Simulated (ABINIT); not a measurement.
# HgS (Cinnabar): one start, several treatments of the self-energy

Wanted: the gap of HgS (Cinnabar) under several approximations, with cost.

Method: PBE and many-body steps on it, plane waves, in ABINIT 10.8.3.

**1. Starting point**

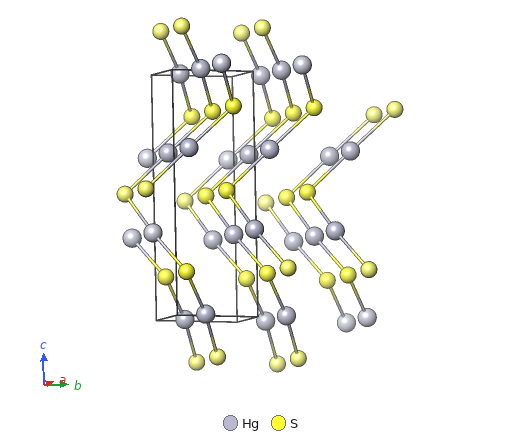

The cell as given, slightly off an axis (mercury light grey, sulfur yellow). 2×2×1 cells are drawn. Some periodic images of atoms are drawn too.

The cell and positions come from the Crystallography Open Database and are kept as given unless a step says otherwise. Spin-orbit coupling is left out unless a step names it.

**2. Empty states on the mesh, 3×3×2 mesh, 348 bands**

This step: ABINIT 10.8.3; DFT, PBE, plane waves, norm-conserving pseudopotentials.

The sums over transitions need many empty states on a uniform mesh; this step solves for them.

run.abi reads:

```
acell 3*1.0 Angstrom
rprim 
  4.145000000008 -0.000000000002 0.000000000000
  -2.072500000002 3.589675298694 0.000000000000
  0.000000000000 0.000000000000 9.496000000000
ntypat 2
znucl 80 16
natom 6
typat 1 1 1 2 2 2
xred 
  0.719800000000 0.000000000000 0.666666666667
  0.000000000000 0.719800000000 0.333333333333
  0.280200000000 0.280200000000 0.000000000000
  0.488900000000 0.000000000000 0.166666666667
  0.000000000000 0.488900000000 0.833333333333
  0.511100000000 0.511100000000 0.500000000000
pp_dirpath "pseudos"
pseudos "Hg.upf, S.upf"
ecut 29
ngkpt 3 3 2
nshiftk 1
shiftk 0 0 0
kptopt 1
chksymbreak 0
irdden 1
istwfk *1
nband 348
prtvol 0
optdriver 6
gwr_task "HDIAGO"
paral_kgb 0
occopt 1
indata_prefix "in"
outdata_prefix "out"
tmpdata_prefix "tmp"
```

On the command line:

```bash
$ OMP_NUM_THREADS=1 mpirun -n 16 abinit run.abi > log
```

The program printed:

```text
.Version 10.8.3 of ABINIT. v10.8.2 released Aug 2026.

 Symmetries : space group P3_2 2 1 (#154); Bravais hP (primitive hexag.)
[... echo of the input left out ...]
== DATASET  1 ==================================================================
-   mpi_nproc: 16, omp_nthreads: 1 (-1 if OMP is not activated)

--- !DatasetInfo
iteration_state: {dtset: 1, }
dimensions: {natom: 6, nkpt: 6, mband: 348, nsppol: 1, nspinor: 1, nspden: 1, mpw: 7195, }
cutoff_energies: {ecut:  29.0, pawecutdg:  -1.0, }
[...]
Direct band gap semiconductor
 Fundamental gap:     1.441 (eV)
   VBM:     5.528 (eV) at k: [ 0.0000E+00,  0.0000E+00,  0.0000E+00]
   CBM:     6.969 (eV) at k: [ 0.0000E+00,  0.0000E+00,  0.0000E+00]
 Direct gap:         1.441 (eV) at k: [ 0.0000E+00,  0.0000E+00,  0.0000E+00]

== END DATASET(S) ==============================================================
================================================================================

 -outvars: echo values of variables after computation  --------
           etotal      0.0000000000E+00
            nband         348
             nkpt           6
          spgroup         154
 [... the other variables as echoed above ...]

 Calculation completed.
```

It took 2.4 min on 16 MPI ranks of Arm Neoverse V1, shared host; peak memory 31 GiB; 38 min of CPU time.

Numbers from this step:

```yaml
gap: 1.441 eV
k_of_the_valence_top: 0, 0, 0
k_of_the_conduction_bottom: 0, 0, 0
least_direct_gap: 1.441 eV
k_points_computed: 6
lowest_point_of_the_top_converged_band_above_the_valence_top: 86.8611 eV
```

On this mesh the gap is 1.441 eV.

The density comes from a self-consistent run that is not shown.

**3. Screening, 3×3×2 mesh, 340 bands, screening to 152.4 eV**

The RPA dielectric matrix is built and inverted for each q.

This step: RPA screening on PBE, plane waves, norm-conserving pseudopotentials.

run.abi: that of step 2 with these lines changed.

```diff
@@ -24,10 +24,11 @@
 chksymbreak 0
-irdden 1
 istwfk *1
-nband 348
-prtvol 0
-optdriver 6
-gwr_task "HDIAGO"
-paral_kgb 0
 occopt 1
+irdwfk 1
+optdriver 3
+nband 340
+ecuteps 5.6
+inclvkb 2
+awtr 1
+symchi 1
 indata_prefix "in"
```

The program printed:

```text
.Version 10.8.3 of ABINIT. v10.8.2 released Aug 2026.

 Symmetries : space group P3_2 2 1 (#154); Bravais hP (primitive hexag.)
[... echo of the input left out ...]
== DATASET  1 ==================================================================
-   mpi_nproc: 16, omp_nthreads: 1 (-1 if OMP is not activated)

--- !DatasetInfo
iteration_state: {dtset: 1, }
dimensions: {natom: 6, nkpt: 6, mband: 340, nsppol: 1, nspinor: 1, nspden: 1, mpw: 7195, }
cutoff_energies: {ecut:  29.0, pawecutdg:  -1.0, }
electrons: {nelect:   7.80000000E+01, charge:   0.00000000E+00, occopt:   1.00000000E+00, tsmear:   1.00000000E-02, }

 SCREENING: Calculation of the susceptibility and dielectric matrices

 Based on a program developped by R.W. Godby, V. Olevano, G. Onida, and L. Reining.
 Incorporated in ABINIT by V. Olevano, G.-M. Rignanese, and M. Torrent.
.Using double precision arithmetic ; gwpc =  8

[... cell and pseudopotentials left out ...]
--------------------------------------------------------------------------------

 ==== K-mesh for the wavefunctions ====
 Number of points in the irreducible wedge :     6
[... list of points left out ...]
 Together with  6 symmetry operations and time-reversal symmetry
 yields    18 points in the full Brillouin Zone.

 ==== Q-mesh for the screening function ====
 Number of points in the irreducible wedge :     6
[... list of points left out ...]
 Together with  6 symmetry operations and time-reversal symmetry
 yields    18 points in the full Brillouin Zone.

 setmesh: FFT mesh size selected  =    25x   25x   72
          total number of points  =        45000

 vcoul_init : cutoff-mode = AUXILIARY_FUNCTION
 q-points for optical limit:   1
     1)      0.000010    0.000020    0.000030

- screening: taking advantage of time-reversal symmetry
- Maximum band index for partially occupied states nbvw = 39
- Remaining bands to be divided among processors   nbcw = 301
- Number of bands treated by each node ~18

 Number of electrons calculated from density =   78.0000; Expected =   78.0000
 average of density, n =  0.081805
 r_s =    1.4290
 omega_plasma =   27.5895 [eV]

 calculating chi0 at frequencies [eV] :
  1    0.000000E+00    0.000000E+00
  2    0.000000E+00    2.758954E+01

--------------------------------------------------------------------------------
  q-point number  1        q = ( 0.000000, 0.000000, 0.000000) [r.l.u.]
--------------------------------------------------------------------------------
[... chi0 elements left out ...]
 For q-point:  0.000010 0.000020 0.000030
  dielectric constant =   8.5232
  dielectric constant without local fields =   9.9100

  Average fulfillment of the sum rule on Im[epsilon] for q-point    1 :     82.84  [%]
[... wings left out ...]
  q-point number  2        q = ( 0.333333, 0.000000, 0.000000) [r.l.u.]
--------------------------------------------------------------------------------
[... chi0 elements left out ...]
  Average fulfillment of the sum rule on Im[epsilon] for q-point    2 :     83.88  [%]

 [... 4 further q-points ...]
```

Run time: 2.8 min. Hardware: 16 MPI ranks; peak memory 6.9 GiB.

This step gave:

| Quantity | Value |
| --- | --- |
| ε∞ with local fields, on this mesh, along the program's q direction | 8.523 |
| the same without local fields | 9.91 |
| plasma frequency | 27.59 eV |
| plane waves in the screening matrix | 589 |

Local fields lower ε∞ by 14 %. On a Γ-centred mesh this coarse the value itself is usually too large, while a short band sum pulls it down.

**4. G0W0, Godby-Needs plasmon pole**

The self-energy is evaluated for the states that the input lists, and the levels follow from it, in one-shot runs by the linearised quasiparticle equation.

This step: G0W0 on PBE, plane waves, norm-conserving pseudopotentials.

run.abi: that of step 3 with these lines changed.

```diff
@@ -27,8 +27,15 @@
 irdwfk 1
-optdriver 3
+optdriver 4
 nband 340
+gwcalctyp 0
+ecutsigx 29
+symsigma 1
+nkptgw 1
+kptgw 
+  0.0000000000 0.0000000000 0.0000000000
+bdgw 
+  38 42
 ecuteps 5.6
-inclvkb 2
-awtr 1
-symchi 1
+irdscr 1
+ppmodel 1
 indata_prefix "in"
```

The program printed:

```text
.Version 10.8.3 of ABINIT. v10.8.2 released Aug 2026.

 Symmetries : space group P3_2 2 1 (#154); Bravais hP (primitive hexag.)
[... echo of the input left out ...]
== DATASET  1 ==================================================================
-   mpi_nproc: 16, omp_nthreads: 1 (-1 if OMP is not activated)

--- !DatasetInfo
iteration_state: {dtset: 1, }
dimensions: {natom: 6, nkpt: 6, mband: 340, nsppol: 1, nspinor: 1, nspden: 1, mpw: 7195, }
cutoff_energies: {ecut:  29.0, pawecutdg:  -1.0, }
electrons: {nelect:   7.80000000E+01, charge:   0.00000000E+00, occopt:   1.00000000E+00, tsmear:   1.00000000E-02, }

 SIGMA: Calculation of the GW corrections

 Based on a program developped by R.W. Godby, V. Olevano, G. Onida, and L. Reining.
 Incorporated in ABINIT by V. Olevano, G.-M. Rignanese, and M. Torrent.
.Using double precision arithmetic ; gwpc =  8

[... cell and pseudopotentials left out ...]
--------------------------------------------------------------------------------

 ==== K-mesh for the wavefunctions ====
 Number of points in the irreducible wedge :     6
[... list of points left out ...]
 Together with  6 symmetry operations and time-reversal symmetry
 yields    18 points in the full Brillouin Zone.

 ==== Q-mesh for screening function ====
 Number of points in the irreducible wedge :     6
[... list of points left out ...]
 Together with  6 symmetry operations and time-reversal symmetry
 yields    18 points in the full Brillouin Zone.

 vcoul_init : cutoff-mode = AUXILIARY_FUNCTION
 q-points for optical limit:   1
     1)      0.000010    0.000020    0.000030
 setmesh: FFT mesh size selected  =    36x   36x   90
          total number of points  =       116640

 Number of electrons calculated from density =   78.0000; Expected =   78.0000
 average of density, n =  0.081805
 r_s =    1.4290
 omega_plasma =   27.5895 [eV]

 === KS Band Gaps ===
  >>>> For spin  1
   Minimum direct gap =   1.4408 [eV], located at k-point      :   0.0000  0.0000  0.0000
   Fundamental gap    =   1.4408 [eV], Top of valence bands at :   0.0000  0.0000  0.0000
                                       Bottom of conduction at :   0.0000  0.0000  0.0000
 SIGMA fundamental parameters:
 PLASMON POLE MODEL  1
 number of plane-waves for SigmaX                 7195
 number of plane-waves for SigmaC and W            589
 number of plane-waves for wavefunctions          7195
 number of bands                                   340
 number of independent spin polarizations            1
 number of spinorial components                      1
 number of k-points in IBZ                           6
 number of q-points in IBZ                           6
 number of symmetry operations                       6
 number of k-points in BZ                           18
 number of q-points in BZ                           18
 number of frequencies for dSigma/dE                 9
 frequency step for dSigma/dE [eV]                0.25
 number of omega for Sigma on real axis              0
 max omega for Sigma on real axis  [eV]           0.00
 zcut for avoiding poles [eV]                     0.10

 EPSILON^-1 parameters (SCR file):
 dimension of the eps^-1 matrix on file            589
 dimension of the eps^-1 matrix used               589
 number of plane-waves for wavefunctions          7195
 number of bands                                   340
 number of q-points in IBZ                           6
 number of frequencies                               2
 number of real frequencies                          1
 number of imag frequencies                          1

 matrix elements of self-energy operator (all in [eV])

 Perturbative Calculation

--- !SelfEnergy_ee
iteration_state: {dtset: 1, }
kpoint     : [   0.000,    0.000,    0.000, ]
spin       : 1
KS_gap     :    1.441
QP_gap     :    2.306
Delta_QP_KS:    0.866
data: !SigmaeeData |
     Band     E0 <VxcDFT>   SigX SigC(E0)      Z dSigC/dE  Sig(E)    E-E0       E
       38   5.528 -14.925 -17.528   2.029   0.788  -0.269 -15.377  -0.451   5.077
       39   5.528 -14.925 -17.528   2.029   0.788  -0.269 -15.377  -0.451   5.077
       40   6.969 -14.971 -11.802  -2.655   0.805  -0.243 -14.557   0.414   7.383
       41   8.914 -11.785  -7.668  -3.708   0.817  -0.223 -11.451   0.335   9.248
       42   8.914 -11.785  -7.668  -3.708   0.817  -0.223 -11.451   0.335   9.248

== END DATASET(S) ==============================================================
================================================================================

 -outvars: echo values of variables after computation  --------
           etotal      0.0000000000E+00
            nband         340
             nkpt           6
          spgroup         154
 [... the other variables as echoed above ...]

 Calculation completed.
```

Run time: 15 s. Hardware: 16 MPI ranks; peak memory 5 GiB.

Numbers from this step:

```
G0W0 gap on the points computed              : 2.306 eV
starting gap on the mesh                     : 1.441 eV
k of the valence top                         : 0, 0, 0
k of the conduction bottom                   : 0, 0, 0
Z at the valence top                         : 0.788
Z at the conduction bottom                   : 0.805
least direct G0W0 gap on the computed points : 2.306 eV
```

The gap on the mesh goes from 1.44 eV to 2.31 eV, a correction of +0.87 eV.

**5. G0W0, Hybertsen-Louie plasmon pole**

run.abi: that of step 4 with these lines changed.

```diff
@@ -39,3 +39,3 @@
 irdscr 1
-ppmodel 1
+ppmodel 2
 indata_prefix "in"
```

The program printed:

```text
.Version 10.8.3 of ABINIT. v10.8.2 released Aug 2026.

 Symmetries : space group P3_2 2 1 (#154); Bravais hP (primitive hexag.)
[... echo of the input left out ...]
== DATASET  1 ==================================================================
-   mpi_nproc: 16, omp_nthreads: 1 (-1 if OMP is not activated)

--- !DatasetInfo
iteration_state: {dtset: 1, }
dimensions: {natom: 6, nkpt: 6, mband: 340, nsppol: 1, nspinor: 1, nspden: 1, mpw: 7195, }
cutoff_energies: {ecut:  29.0, pawecutdg:  -1.0, }
electrons: {nelect:   7.80000000E+01, charge:   0.00000000E+00, occopt:   1.00000000E+00, tsmear:   1.00000000E-02, }

 SIGMA: Calculation of the GW corrections

 Based on a program developped by R.W. Godby, V. Olevano, G. Onida, and L. Reining.
 Incorporated in ABINIT by V. Olevano, G.-M. Rignanese, and M. Torrent.
.Using double precision arithmetic ; gwpc =  8

[... cell and pseudopotentials left out ...]
--------------------------------------------------------------------------------

 ==== K-mesh for the wavefunctions ====
 Number of points in the irreducible wedge :     6
[... list of points left out ...]
 Together with  6 symmetry operations and time-reversal symmetry
 yields    18 points in the full Brillouin Zone.

 ==== Q-mesh for screening function ====
 Number of points in the irreducible wedge :     6
[... list of points left out ...]
 Together with  6 symmetry operations and time-reversal symmetry
 yields    18 points in the full Brillouin Zone.

 vcoul_init : cutoff-mode = AUXILIARY_FUNCTION
 q-points for optical limit:   1
     1)      0.000010    0.000020    0.000030
 setmesh: FFT mesh size selected  =    36x   36x   90
          total number of points  =       116640

 Number of electrons calculated from density =   78.0000; Expected =   78.0000
[...]
number of q-points in IBZ                           6
 number of symmetry operations                       6
 number of k-points in BZ                           18
 number of q-points in BZ                           18
 number of frequencies for dSigma/dE                 9
 frequency step for dSigma/dE [eV]                0.25
 number of omega for Sigma on real axis              0
 max omega for Sigma on real axis  [eV]           0.00
 zcut for avoiding poles [eV]                     0.10

 EPSILON^-1 parameters (SCR file):
 dimension of the eps^-1 matrix on file            589
 dimension of the eps^-1 matrix used               589
 number of plane-waves for wavefunctions          7195
 number of bands                                   340
 number of q-points in IBZ                           6
 number of frequencies                               2
 number of real frequencies                          1
 number of imag frequencies                          1

 matrix elements of self-energy operator (all in [eV])

 Perturbative Calculation

--- !SelfEnergy_ee
iteration_state: {dtset: 1, }
kpoint     : [   0.000,    0.000,    0.000, ]
spin       : 1
KS_gap     :    1.441
QP_gap     :    2.405
Delta_QP_KS:    0.964
data: !SigmaeeData |
     Band     E0 <VxcDFT>   SigX SigC(E0)      Z dSigC/dE  Sig(E)    E-E0       E
       38   5.528 -14.925 -17.528   1.689   0.845  -0.184 -15.697  -0.771   4.757
       39   5.528 -14.925 -17.528   1.689   0.845  -0.184 -15.697  -0.771   4.757
       40   6.969 -14.971 -11.802  -2.943   0.854  -0.171 -14.778   0.193   7.162
       41   8.914 -11.785  -7.668  -4.060   0.861  -0.162 -11.736   0.049   8.963
       42   8.914 -11.785  -7.668  -4.060   0.861  -0.162 -11.736   0.049   8.963

== END DATASET(S) ==============================================================
================================================================================

 -outvars: echo values of variables after computation  --------
           etotal      0.0000000000E+00
            nband         340
             nkpt           6
          spgroup         154
 [... the other variables as echoed above ...]

 Calculation completed.
```

Wall time 15 s (16 MPI ranks); peak memory 4.6 GiB.

Numbers from this step:

```yaml
g0w0_gap_on_the_points_computed: 2.405 eV
starting_gap_on_the_mesh: 1.441 eV
k_of_the_valence_top: 0, 0, 0
k_of_the_conduction_bottom: 0, 0, 0
z_at_the_valence_top: 0.845
z_at_the_conduction_bottom: 0.854
least_direct_g0w0_gap_on_the_computed_points: 2.405 eV
```

Against G0W0 in ABINIT (3×3×2 mesh, 340 bands, screening to 152.4 eV, Godby-Needs plasmon pole), the gap moves by +0.099 eV.

**6. G0W0, von der Linden-Horsch plasmon pole**

run.abi: that of step 5 with these lines changed.

```diff
@@ -39,3 +39,3 @@
 irdscr 1
-ppmodel 2
+ppmodel 3
 indata_prefix "in"
```

The program printed:

```text
.Version 10.8.3 of ABINIT. v10.8.2 released Aug 2026.

 Symmetries : space group P3_2 2 1 (#154); Bravais hP (primitive hexag.)
[... echo of the input left out ...]
== DATASET  1 ==================================================================
-   mpi_nproc: 16, omp_nthreads: 1 (-1 if OMP is not activated)

--- !DatasetInfo
iteration_state: {dtset: 1, }
dimensions: {natom: 6, nkpt: 6, mband: 340, nsppol: 1, nspinor: 1, nspden: 1, mpw: 7195, }
cutoff_energies: {ecut:  29.0, pawecutdg:  -1.0, }
[...]
40   6.969 -14.971 -11.802  -3.051   0.860  -0.163 -14.870   0.102   7.070
       41   8.914 -11.785  -7.668  -4.130   0.872  -0.147 -11.796  -0.011   8.902
       42   8.914 -11.785  -7.668  -4.130   0.872  -0.147 -11.796  -0.011   8.902

== END DATASET(S) ==============================================================
================================================================================

 -outvars: echo values of variables after computation  --------
           etotal      0.0000000000E+00
            nband         340
             nkpt           6
          spgroup         154
 [... the other variables as echoed above ...]

 Calculation completed.
```

Wall time 22 s (16 MPI ranks); peak memory 4 GiB; 5.7 min of CPU time.

Numbers from this step:

```yaml
g0w0_gap_on_the_points_computed: 2.421 eV
starting_gap_on_the_mesh: 1.441 eV
k_of_the_valence_top: 0, 0, 0
k_of_the_conduction_bottom: 0, 0, 0
least_direct_g0w0_gap_on_the_computed_points: 2.421 eV
```

Against G0W0 in ABINIT (3×3×2 mesh, 340 bands, screening to 152.4 eV, Godby-Needs plasmon pole), the gap moves by +0.115 eV.

**7. G0W0, Engel-Farid plasmon pole**

run.abi: that of step 6 with these lines changed.

```diff
@@ -39,3 +39,3 @@
 irdscr 1
-ppmodel 3
+ppmodel 4
 indata_prefix "in"
```

The program printed:

```text
.Version 10.8.3 of ABINIT. v10.8.2 released Aug 2026.

 Symmetries : space group P3_2 2 1 (#154); Bravais hP (primitive hexag.)
[... echo of the input left out ...]
== DATASET  1 ==================================================================
-   mpi_nproc: 16, omp_nthreads: 1 (-1 if OMP is not activated)

--- !DatasetInfo
iteration_state: {dtset: 1, }
dimensions: {natom: 6, nkpt: 6, mband: 340, nsppol: 1, nspinor: 1, nspden: 1, mpw: 7195, }
cutoff_energies: {ecut:  29.0, pawecutdg:  -1.0, }
[...]
40   6.969 -14.971 -11.802  -2.822   0.811  -0.233 -14.690   0.282   7.251
       41   8.914 -11.785  -7.668  -3.848   0.822  -0.216 -11.564   0.221   9.135
       42   8.914 -11.785  -7.668  -3.848   0.822  -0.216 -11.564   0.221   9.135

== END DATASET(S) ==============================================================
================================================================================

 -outvars: echo values of variables after computation  --------
           etotal      0.0000000000E+00
            nband         340
             nkpt           6
          spgroup         154
 [... the other variables as echoed above ...]

 Calculation completed.
```

Wall time 23 s (16 MPI ranks); peak memory 3.5 GiB; 6.2 min of CPU time.

Numbers from this step:

* G0W0 gap on the points computed: 2.315 eV
* starting gap on the mesh: 1.441 eV
* k of the valence top: 0, 0, 0
* k of the conduction bottom: 0, 0, 0
* least direct G0W0 gap on the computed points: 2.315 eV

Against G0W0 in ABINIT (3×3×2 mesh, 340 bands, screening to 152.4 eV, Godby-Needs plasmon pole), the gap moves by +0.009 eV.

(Continued in part 2 of 2.)

[Paths, hosts, dates, memory and timing lines, banners, echoed tables and standing remarks are left out of the program output.]

[Logs are printed without paths, hosts, clocks, repeated set-up lines and the standing remarks that a program may print on its own settings, such as how far it seeks lower states.]

[Runs of the session that timed out or met a known fault of the program may be left out.]

[Hosts, paths, dates, database ids (printed as entryN), source tags and the programs' standing remarks are cut or masked in the printed files.]

[G0W0 gaps are taken among the corrected bands and points alone; a level outside them can change the order at an edge.]

[Where the unnamed code stands beside ABINIT at settings called matched, ABINIT's density can come from a denser mesh and the files from another edition; pairs whose starting gaps differed by over 0.03 eV were left out, so agreement reads better than it is.]
